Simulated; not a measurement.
# Optical response of a layer of ZrCl (model structure)

A sheet has no bulk dielectric constant, so the results for ZrCl (model structure) are given per area. The cell was made here by substitution or stacking, whether or not such a phase is known.

Program: an electronic-structure code. Level of theory: DFT, PBE, plane-wave PAW, default files, scalar-relativistic, independent-particle optical response without local fields. Results are calculated unless marked as measured.

## (1) The starting structure

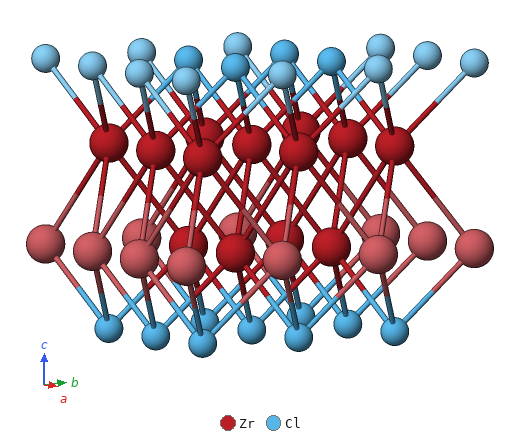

The cell as given, from the side, with the c axis up (zirconium red, chlorine blue). 2×2×1 cells are drawn. Some periodic images of atoms are drawn too.

The cell holds 4 atoms: 2 Zr and 2 Cl. Cell: a = 3.265 Å, b = 3.265 Å, c = 35.786 Å, α = 90.0°, β = 90.0°, γ = 120.0°. All Br replaced by Cl in a single layer of ZrBr. Vacuum lies along c. The height across the vacuum is the one that the program set for its solve, not the one typed.

## (2) Relaxation

Spectra hang on bond lengths, so the cell is first brought to its minimum.

This step: DFT, PBE, plane-wave PAW, default files, scalar-relativistic, relaxation.

File input.yaml:

```yaml
crystal:
  lattice:
    - [3.2646886, 0.0, 0.0]
    - [-1.63234431, 2.82730327, 0.0]
    - [0.0, 0.0, 22.34130055]
  atoms:
    - { symbol: Zr, position: [0.0, 0.0, 0.55217765] }
    - { symbol: Zr, position: [0.33333333, 0.66666667, 0.44782235] }
    - { symbol: Cl, position: [0.0, 0.0, 0.36587472] }
    - { symbol: Cl, position: [0.33333333, 0.66666667, 0.63412528] }
  periodic: [true, true, false]
kpoints:
  mp_grid: { grid: [9, 9, 1] }
scf:
  occupations: { method: fermi_dirac, width: 0.05 }
hamiltonian:
  xc: pbe
  pseudopotentials: { kind: paw }
output:
  forces: true
  stress: true
relax:
  f_tol: 0.02
  max_steps: 50
  cell: {}
```

Started as:

```bash
> dft run input.yaml --threads 4 --pin off --max-ram 8192MiB --backend cpu --events-out ev --progress --plain --runs-dir out
```

Numbers of over 12 decimals in the logs are rounded to 6 here.

What it wrote:

```text
Warning: crystal.periodic: the lattice vector that does not repeat stood 0.000° off the slab's normal, 22.341 Å along it as the deck builds it. The run solves the slab on a vector along the normal, 35.786 Å long, with every atom where it was (on the deck's vector they left 16.35 Å outside them, and the widest stretch free of ions among them is 2.33 Å). A fractional position that the run reports is one of the run's ce [...]
crystal.periodic: the lattice vector that does not repeat stood 0.000° off the slab's normal, 22.341 Å along it as the deck builds it. The run solves the slab on a vector along the normal, 35.786 Å long, with every atom where it was (on the deck's vector they left 16.35 Å outside them, and the widest stretch free of ions among them is 2.33 Å). A fractional position that the run reports is one of the run's cell, which [...]
Engine: dft, x86_64-unknown-linux-gnu
Pseudopotentials: kind: paw
Pseudopotential: Zr, paw, valence charge 12, recommended cutoff 420 eV (normal), Zr.paw
Pseudopotential: Cl, paw, valence charge 7, recommended cutoff 420 eV (normal), Cl.paw
Functional definition: PBE
  parameter kappa = 0.804
  parameter beta = 0.066725
  exchange = pbe_x(kappa = kappa, mu = beta*pi^2/3)
  correlation = pbe_c(beta = beta)
Crystal: 4 atoms, lattice volume = 330.315 Å³
Basis set: ecut = 420 eV, 6587 PW (Γ), exchange–correlation on 48×48×480 points (8 copies of the dense FFT grid, shifted against one another)
Bands: 23, of which v1, the nominal top of the filled ones, is band 19 counted from 1 (18 counted from 0)
Symmetry: 12 space group operations
Space group: P-3m1 (ITA 164), of the structure as read, at distance tolerance 6.9e-5 Å
k-points: 12 of 81
Non-local potential: Zr, projectors of the file, l = 0: 3, l = 1: 2, l = 2: 2, l = 3: 2
Non-local potential: Cl, projectors of the file, l = 0: 2, l = 1: 2, l = 2: 2
PAW form: soft (Blöchl's): semilocal exchange-correlation on the pseudo side does not see the compensation charge
PAW one-centre angular grid: Zr, 590 points (default); XC on 64 Gauss nodes
PAW one-centre angular grid: Cl, 110 points (default); XC on 64 Gauss nodes
Initial density: superposition of atomic densities (neutral atoms: chi_scale 0, normalization atom), corrected by the library's trained network
Initial wavefunctions: pseudopotential atomic-orbital guess
Functional: x = pbe(κ = 0.804, μ = 0.219515), c = pbe(β = 0.066725)
SCF iter   1: F=—  HF=-10531.437378 eV  |F-HF|=—  |Δ(HF+E_count)|=         —  Δρ=2.08e-3  dr2=3.27e-2  ethr=1.77e-3  ⟨swp⟩=10.7  Hψ=1946  notcnv=0
preconditioner: auto → LDOS  [metal: Δε(μ)=0.089 eV  Ē_g=8.004 eV  σ=0.050 eV  W_gap=0.40  n_scr=20 (ndim 8)  ℏωp=9.6 eV  f_vac=0.734  D(μ)=3.11/eV (n_scr^D=14)  β→1.0]
SCF iter   2: F=—  HF=-10531.445195 eV  |F-HF|=—  |Δ(HF+E_count)|=   7.82e-3  Δρ=1.38e-3  dr2=2.14e-2  ethr=8.59e-5  ⟨swp⟩=3.2  Hψ=715  notcnv=0
SCF iter   3: F=—  HF=-10531.441457 eV  |F-HF|=—  |Δ(HF+E_count)|=   3.74e-3  Δρ=5.15e-4  dr2=2.68e-3  ethr=5.64e-5  ⟨swp⟩=2.5  Hψ=476  notcnv=0
SCF iter   4: F=—  HF=-10531.441180 eV  |F-HF|=—  |Δ(HF+E_count)|=   2.77e-4  Δρ=1.54e-4  dr2=1.43e-4  ethr=7.06e-6  ⟨swp⟩=3.1  Hψ=503  notcnv=0
SCF iter   5: F=—  HF=-10531.441216 eV  |F-HF|=—  |Δ(HF+E_count)|=   3.62e-5  Δρ=5.06e-5  dr2=9.65e-6  ethr=3.77e-7  ⟨swp⟩=3.4  Hψ=611  notcnv=0
SCF iter   6: F=—  HF=-10531.441172 eV  |F-HF|=—  |Δ(HF+E_count)|=   4.34e-5  Δρ=1.43e-5  dr2=3.96e-7  ethr=2.54e-8  ⟨swp⟩=3.2  Hψ=603  notcnv=0
SCF iter   7: F=-10531.441174 eV  HF=-10531.441174 eV  |F-HF|=1.05e-7  |Δ(HF+E_count)|=   1.32e-6  Δρ=5.13e-6  dr2=8.63e-8  ethr=2.63e-10  ⟨swp⟩=7.8  Hψ=1483  notcnv=0
SCF 1 converged in 7 iterations: F = -10531.441174 eV  dr2 = 8.63e-8
  greatest PAW one-centre occupation: 0.996 electrons in one spin orbital (limit 2), on the Zr atom at site 1 (counted from 0), in its partial waves of l = 0
relax step   1: F+E_penalty+E_count = -10531.44117388 eV  Δ(F+E_penalty+E_count) = +0.000e0 eV  max|allowed force component| = 1.566e0 eV/Å  Δτ_max = 0.0000 Å  P = +6.050 N/m  Ω = 330.315 Å³  fix = [c, alpha, beta]  reactions: c +0.000 N/m  (7 SCF iters, dr2 threshold 1.00e-7 eV, accepted)
Crystal: 4 atoms, lattice volume = 339.873 Å³
Basis set: ecut = 420 eV, 6731 PW (Γ), exchange–correlation on 48×48×480 points (8 copies of the dense FFT grid, shifted against one another)
Initial density: handed on by an earlier stage of this run
Initial wavefunctions: those handed on with the density
iter 1 solved again at ethr=9.23e-4 eV; its pass at ethr=3.10e-3 eV (dr2=3.51e-1 eV) is discarded
SCF iter   1: F=—  HF=-10531.585355 eV  |F-HF|=—  |Δ(HF+E_count)|=         —  Δρ=7.18e-3  dr2=3.53e-1  ethr=9.23e-4  ⟨swp⟩=2.0  Hψ=2370  notcnv=0
preconditioner: auto → LDOS  [metal: Δε(μ)=0.111 eV  Ē_g=8.269 eV  σ=0.050 eV  W_gap=0.43  n_scr=20 (ndim 8)  ℏωp=9.4 eV  f_vac=0.728  D(μ)=2.69/eV (n_scr^D=12)  β→1.0]
SCF iter   2: F=—  HF=-10531.526838 eV  |F-HF|=—  |Δ(HF+E_count)|=   5.85e-2  Δρ=2.81e-3  dr2=4.43e-2  ethr=9.23e-4  ⟨swp⟩=3.6  Hψ=531  notcnv=0
SCF iter   3: F=—  HF=-10531.526319 eV  |F-HF|=—  |Δ(HF+E_count)|=   5.19e-4  Δρ=1.16e-3  dr2=8.25e-3  ethr=1.17e-4  ⟨swp⟩=3.1  Hψ=751  notcnv=0
SCF iter   4: F=—  HF=-10531.524852 eV  |F-HF|=—  |Δ(HF+E_count)|=   1.47e-3  Δρ=3.13e-4  dr2=7.68e-4  ethr=2.17e-5  ⟨swp⟩=3.2  Hψ=563  notcnv=0
SCF iter   5: F=—  HF=-10531.524875 eV  |F-HF|=—  |Δ(HF+E_count)|=   2.24e-5  Δρ=1.29e-4  dr2=1.22e-4  ethr=2.02e-6  ⟨swp⟩=2.6  Hψ=498  notcnv=0
SCF iter   6: F=—  HF=-10531.524817 eV  |F-HF|=—  |Δ(HF+E_count)|=   5.73e-5  Δρ=4.07e-5  dr2=3.39e-6  ethr=3.22e-7  ⟨swp⟩=3.2  Hψ=541  notcnv=0
SCF iter   7: F=-10531.524828 eV  HF=-10531.524827 eV  |F-HF|=9.36e-7  |Δ(HF+E_count)|=   9.92e-6  Δρ=1.09e-5  dr2=3.93e-7  ethr=1.05e-9  ⟨swp⟩=7.6  Hψ=1453  notcnv=0
SCF 2 converged in 7 iterations: F = -10531.524828 eV  dr2 = 3.93e-7
relax step   2: F+E_penalty+E_count = -10531.52482833 eV  Δ(F+E_penalty+E_count) = -8.365e-2 eV  max|allowed force component| = 1.359e0 eV/Å  Δτ_max = 0.1945 Å  P = +2.132 N/m  Ω = 339.873 Å³  energy of the carried Pulay correction = -2.266e-4 eV  fix = [c, alpha, beta]  reactions: c +0.000 N/m  (7 SCF iters, dr2 threshold 4.00e-7 eV, accepted)
Crystal: 4 atoms, lattice volume = 345.076 Å³
Basis set: ecut = 420 eV, 6815 PW (Γ), exchange–correlation on 48×48×480 points (8 copies of the dense FFT grid, shifted against one another)
iter 1 solved again at ethr=3.08e-4 eV; its pass at ethr=3.10e-3 eV (dr2=1.17e-1 eV) is discarded
SCF iter   1: F=—  HF=-10531.690293 eV  |F-HF|=—  |Δ(HF+E_count)|=         —  Δρ=4.17e-3  dr2=1.17e-1  ethr=3.08e-4  ⟨swp⟩=2.2  Hψ=2208  notcnv=0
preconditioner: auto → LDOS  [metal: Δε(μ)=0.047 eV  Ē_g=7.858 eV  σ=0.050 eV  W_gap=0.22  n_scr=20 (ndim 8)  ℏωp=9.4 eV  f_vac=0.731  D(μ)=3.02/eV (n_scr^D=14)  β→1.0]
SCF iter   2: F=—  HF=-10531.675731 eV  |F-HF|=—  |Δ(HF+E_count)|=   1.46e-2  Δρ=2.83e-3  dr2=7.40e-2  ethr=3.07e-4  ⟨swp⟩=3.9  Hψ=595  notcnv=0
SCF iter   3: F=—  HF=-10531.661854 eV  |F-HF|=—  |Δ(HF+E_count)|=   1.39e-2  Δρ=1.06e-3  dr2=8.99e-3  ethr=1.95e-4  ⟨swp⟩=2.9  Hψ=569  notcnv=0
SCF iter   4: F=—  HF=-10531.660542 eV  |F-HF|=—  |Δ(HF+E_count)|=   1.31e-3  Δρ=3.40e-4  dr2=6.06e-4  ethr=2.37e-5  ⟨swp⟩=3.0  Hψ=485  notcnv=0
SCF iter   5: F=—  HF=-10531.660549 eV  |F-HF|=—  |Δ(HF+E_count)|=   6.55e-6  Δρ=1.08e-4  dr2=4.94e-5  ethr=1.60e-6  ⟨swp⟩=3.6  Hψ=624  notcnv=0
SCF iter   6: F=—  HF=-10531.660457 eV  |F-HF|=—  |Δ(HF+E_count)|=   9.16e-5  Δρ=3.20e-5  dr2=2.42e-6  ethr=1.30e-7  ⟨swp⟩=3.5  Hψ=624  notcnv=0
SCF iter   7: F=-10531.660466 eV  HF=-10531.660465 eV  |F-HF|=5.31e-7  |Δ(HF+E_count)|=   8.15e-6  Δρ=7.89e-6  dr2=1.87e-7  ethr=1.05e-9  ⟨swp⟩=7.1  Hψ=1385  notcnv=0
SCF 3 converged in 7 iterations: F = -10531.660466 eV  dr2 = 1.87e-7
relax step   3: F+E_penalty+E_count = -10531.66046599 eV  Δ(F+E_penalty+E_count) = -1.356e-1 eV  max|allowed force component| = 1.819e-1 eV/Å  Δτ_max = 0.1041 Å  P = +0.436 N/m  Ω = 345.076 Å³  energy of the carried Pulay correction = -3.472e-4 eV  fix = [c, alpha, beta]  reactions: c +0.000 N/m  (7 SCF iters, dr2 threshold 4.00e-7 eV, accepted)
[...]
relax step   4: F+E_penalty+E_count = -10531.66522685 eV  Δ(F+E_penalty+E_count) = -4.761e-3 eV  max|allowed force component| = 1.739e-2 eV/Å  Δτ_max = 0.0296 Å  P = -0.181 N/m  Ω = 349.116 Å³  energy of the carried Pulay correction = -4.396e-4 eV  fix = [c, alpha, beta]  reactions: c -0.000 N/m  (5 SCF iters, dr2 threshold 4.00e-7 eV, accepted)
[...]
relax step   5: F+E_penalty+E_count = -10531.66552906 eV  Δ(F+E_penalty+E_count) = -3.022e-4 eV  max|allowed force component| = 1.351e-2 eV/Å  Δτ_max = 0.0070 Å  P = -0.010 N/m  Ω = 348.079 Å³  energy of the carried Pulay correction = -4.160e-4 eV  fix = [c, alpha, beta]  reactions: c -0.000 N/m  (6 SCF iters, dr2 threshold 3.19e-8 eV, accepted)
Initial wavefunctions: pseudopotential atomic-orbital guess (no wavefunctions were taken with the density)
iter 1 solved again at ethr=1.17e-7 eV; its pass at ethr=3.10e-3 eV (dr2=4.46e-5 eV) is discarded
SCF iter   1: F=—  HF=-10531.666021 eV  |F-HF|=—  |Δ(HF+E_count)|=         —  Δρ=3.16e-5  dr2=3.38e-7  ethr=1.17e-7  ⟨swp⟩=6.5  Hψ=3178  notcnv=0
preconditioner: auto → LDOS  [metal: Δε(μ)=0.020 eV  Ē_g=7.876 eV  σ=0.050 eV  W_gap=0.10  n_scr=20 (ndim 8)  ℏωp=9.3 eV  f_vac=0.731  D(μ)=3.17/eV (n_scr^D=14)  β→1.0]
SCF iter   2: F=—  HF=-10531.666010 eV  |F-HF|=—  |Δ(HF+E_count)|=   1.12e-5  Δρ=3.04e-6  dr2=2.65e-8  ethr=8.89e-10  ⟨swp⟩=4.0  Hψ=727  notcnv=0
SCF iter   3: F=—  HF=-10531.666010 eV  |F-HF|=—  |Δ(HF+E_count)|=   3.21e-8  Δρ=1.37e-6  dr2=1.43e-8  ethr=6.97e-11  ⟨swp⟩=3.1  Hψ=643  notcnv=0
SCF iter   4: F=—  HF=-10531.666010 eV  |F-HF|=—  |Δ(HF+E_count)|=   5.04e-8  Δρ=4.45e-7  dr2=6.39e-10  ethr=3.76e-11  ⟨swp⟩=2.8  Hψ=468  notcnv=0
SCF iter   5: F=—  HF=-10531.666010 eV  |F-HF|=—  |Δ(HF+E_count)|=  6.91e-10  Δρ=1.05e-7  dr2=5.84e-11  ethr=1.68e-12  ⟨swp⟩=3.4  Hψ=659  notcnv=0
SCF iter   6: F=-10531.666010 eV  HF=-10531.666010 eV  |F-HF|=6.62e-10  |Δ(HF+E_count)|=   1.04e-9  Δρ=5.45e-8  dr2=1.03e-11  ethr=1.00e-12  ⟨swp⟩=9.9  Hψ=1861  notcnv=0
SCF 6 converged in 6 iterations: F = -10531.666010 eV  dr2 = 1.03e-11
relax step   6: F+E_penalty+E_count = -10531.66600995 eV  Δ(F+E_penalty+E_count) = -4.809e-4 eV  max|allowed force component| = 1.330e-2 eV/Å  Δτ_max = 0.0000 Å  P = -0.006 N/m  Ω = 348.079 Å³  fix = [c, alpha, beta]  reactions: c -0.000 N/m  stress off target by 6.20e-3 N/m on what of the cell is left free  SCF on the basis re-selected at this cell (its energy is not comparable with the rows above)  (6 SCF iters)
basis re-selected at this cell: Δ(F+E_penalty+E_count) = -4.809e-4 eV, ΔP = +0.004 N/m vs the last step (what re-selecting the basis moved, of the pressure what is left beyond the Pulay correction that the steps carried, after the strain that the cell walked since its last selection, with what the two solves' SCF thresholds leave and, on support functions, any second-order correction that the steps lacked; it is no m [...]
SCF converged after 6 iterations
Free energy (F): -10531.666010 eV
Harris-Foulkes:  -10531.666010 eV  (|F-HF|=6.62e-10)
Internal energy: -10531.642721 eV  (E = F + TS)
E sigma→0 (E₀):  -10531.654365 eV
Entropy (-TS):   -0.023289 eV (-5.822 meV/atom)
Fermi energy:    -4.499384 eV
--- Per-component energies (eV) ---
  E_band       = -828.833586
  E_kinetic    = 988.000900
  E_local      = -88344.271211  (includes V_loc(G=0)·N_el)
  E_nonlocal   = 216.513327
  E_hartree    = 43545.599840
  E_xc         = -537.771011
  E_vxc        = -626.247501  (∫ρ·V_xc dr)
  E_paw        = -7226.286079  (= ΣΔE_a)
  E_vpaw       = -154.028843  (= ΣTr[D̂ρ^β])
  E_aug_tail   = 0.000228  (compensation charges beyond the density's cutoff)
  E_ewald      = 40826.571285
  E_smearing   = -0.023289  (= −TS)
  E_closure    = 0.000000  (closes the sum)
  Σ components = -10531.666010   (vs F -10531.666010, Δ=0.00e0)
--- Forces (eV/Å), atoms counted from 1 ---
  atom   1  Zr    -0.00000000     0.00000000    -0.01330219
  atom   2  Zr     0.00000000    -0.00000000     0.01330219
  atom   3  Cl     0.00000000    -0.00000000    -0.00001877
  atom   4  Cl    -0.00000000     0.00000000     0.00001877
  max |Σ_I F_I| component: 3.70e-17 eV/Å
--- 2D stress c σ (N/m, compression-positive) ---
       -0.006198      -0.000000      -0.000000
       -0.000000      -0.006198       0.000000
       -0.000000       0.000000      -0.000000
  P = ½ c Tr σ = -0.0062 N/m
--- Relaxed structure (5 steps of the walk, 5 accepted, 1 SCFs on fresh bases) ---
  F+E_penalty+E_count = -10531.66600995 eV   max|allowed force component| = 1.330e-2 eV/Å   (the final SCF, on the basis selected at the relaxed cell)
  cell:  # Å, volume = 348.0792 Å³
    - [3.351323, 5.926713853393542e-9, 0]
    - [-1.675662, 2.902331, 0]
    - [0, 0, 35.786133]
  atoms:
    - { symbol: Zr, position: [2.247011088767043e-17, -1.574771755534842e-17, 0.347309] }
    - { symbol: Zr, position: [0.333333, 0.666667, 0.276992] }
    - { symbol: Cl, position: [1.972280080351077e-17, -1.6483857072106216e-17, 0.226706] }
    - { symbol: Cl, position: [0.333333, 0.666667, 0.397594] }
```

Run time: 6.5 s. Hardware: 4 threads of AMD EPYC 9R14 (Zen 4), shared host; peak memory 0.72 GiB.

With the open boundary the program solves in a cell lengthened to 35.8 Å along the normal; volumes below are of that cell.

Relaxation path:

```
step  energy less that of the first step (eV)  largest force component (eV/Å)  volume (Å³)
   1                                   0.0000                          1.5665       330.32
   2                                  -0.0837                          1.3587       339.87
   3                                  -0.2193                          0.1819       345.08
   4                                  -0.2241                          0.0174       349.12
   5                                  -0.2244                          0.0135       348.08
  6*                                  -0.2248                          0.0133       348.08
```

Relaxation steps marked * repeat the geometry before them on a plane-wave basis chosen anew for their cell, so energy and pressure can jump there.

Forces are held to the 12 operations that the run works with; a distortion that breaks them can't arise in this run.

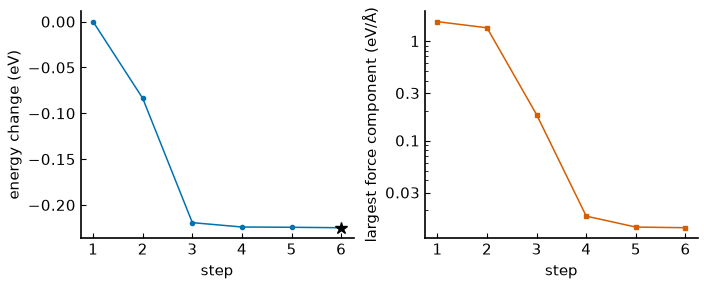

Energy and largest force along the relaxation. Stars mark steps on a basis chosen anew.

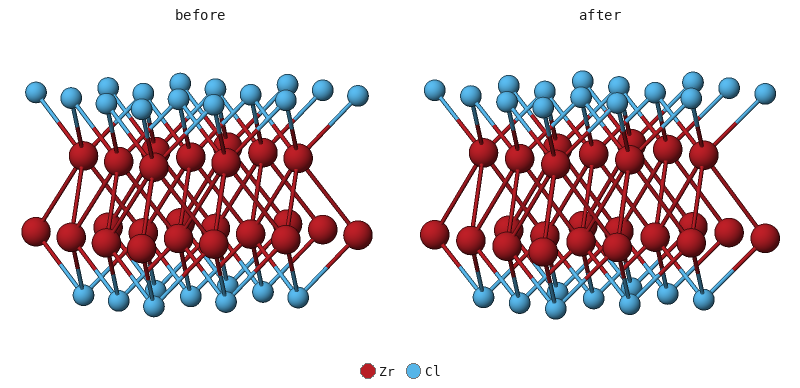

The structure before and after the relaxation, drawn at the same scale.

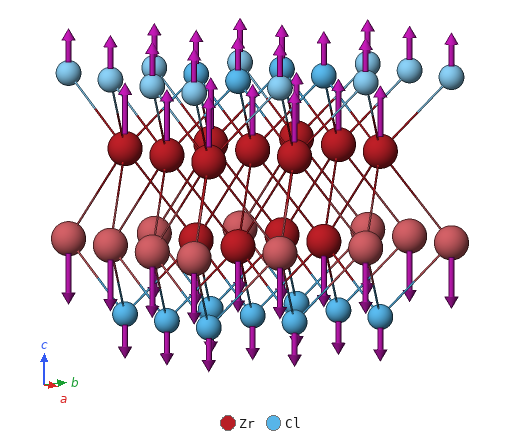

Displacements in the relaxation, exaggerated, measured against the changing cell; the longest in the cell stands for 0.09 Å. 2×2×1 cells are drawn. Some periodic images of atoms are drawn too.

```
cell as run  before  after  change
      a (Å)   3.265  3.351  +2.7 %
      b (Å)   3.265  3.351  +2.7 %
```

The atoms that moved most (Å, along periodic axes as changes of fractional coordinates times the final cell, across vacuum about the mean position):

```
atom     dx     dy      dz  length
 Zr2  0.000  0.000  -0.092   0.092
 Zr1  0.000  0.000   0.092   0.092
 Cl4  0.000  0.000   0.061   0.061
 Cl3  0.000  0.000  -0.061   0.061
```

Final coordinates:

```xyz
4
Lattice="3.3513 0.0000 0.0000 -1.6757 2.9023 0.0000 0.0000 0.0000 35.7861" Properties=species:S:1:pos:R:3
Zr    0.0000    0.0000   12.4288
Zr    0.0000    1.9349    9.9125
Cl    0.0000    0.0000    8.1129
Cl    0.0000    1.9349   14.2284
```

The relaxation ends with a largest force component of 0.013 eV/Å.

[end of part 1 of 2]

[Logs are printed without paths, hosts, clocks, repeated set-up lines and the standing remarks that a program may print on its own settings, such as how far it seeks lower states.]

[Hosts, paths, dates, database ids (printed as entryN), source tags and the programs' standing remarks are cut or masked in the printed files.]
